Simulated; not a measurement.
# Direct or indirect: InTe sheet (C2/m)

```
CELL_PARAMETERS angstrom
6.14958 0.17542 0.00000
-4.69648 3.97382 0.00000
0.00000 0.00000 18.74000
ATOMIC_POSITIONS crystal
Te 0.59647 0.40353 0.40010
Te 0.17016 0.82984 0.59990
In 0.00291 0.99709 0.48252
In 0.76373 0.23627 0.51748
```

Method: PBE, independent particles, without spin-orbit coupling, line width 0.1 eV (Gaussian). The band structure gives a fundamental gap of 1.15 eV. The spectrum of vertical transitions near the edge:

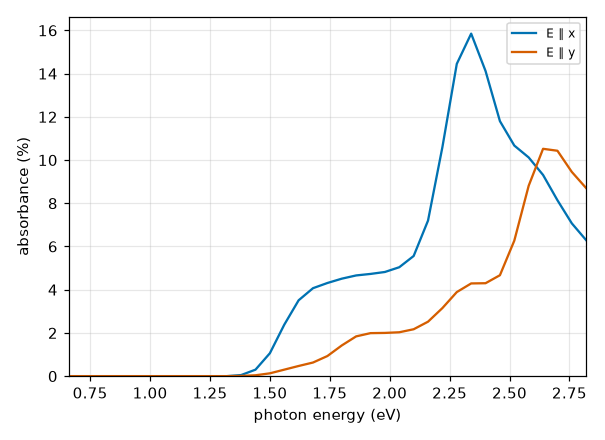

**Question.** Is the gap direct or indirect, and about where do vertical transitions set in?

**Answer.** Indirect, by the band path, whose least direct gap is 1.55 eV. The curves fit this: they stay near zero above 1.15 eV and rise only from about 1.5 eV, though a forbidden direct transition would look alike. Lines are broadened by 0.1 eV, which spreads the edge, and phonons, which would give weak absorption from the fundamental gap up, are left out.

Cells made by substitution are models, which may or may not match a known phase.

Run times and hardware (PBE, InTe, 4 atoms, k-mesh 7×7×1, cutoff 420 eV), all on 4 threads of Intel Xeon 6975P-C (Granite Rapids), shared host:

| run | dense mesh | wall time |
| --- | --- | --- |
| cell relaxation | – | 27 s |
| SCF and bands | – | 6.7 s |
| SCF and optical response | 12×12×1 | 69 s |

[Logs are printed without paths, hosts, clocks, repeated set-up lines and the standing remarks that a program may print on its own settings, such as how far it seeks lower states.]
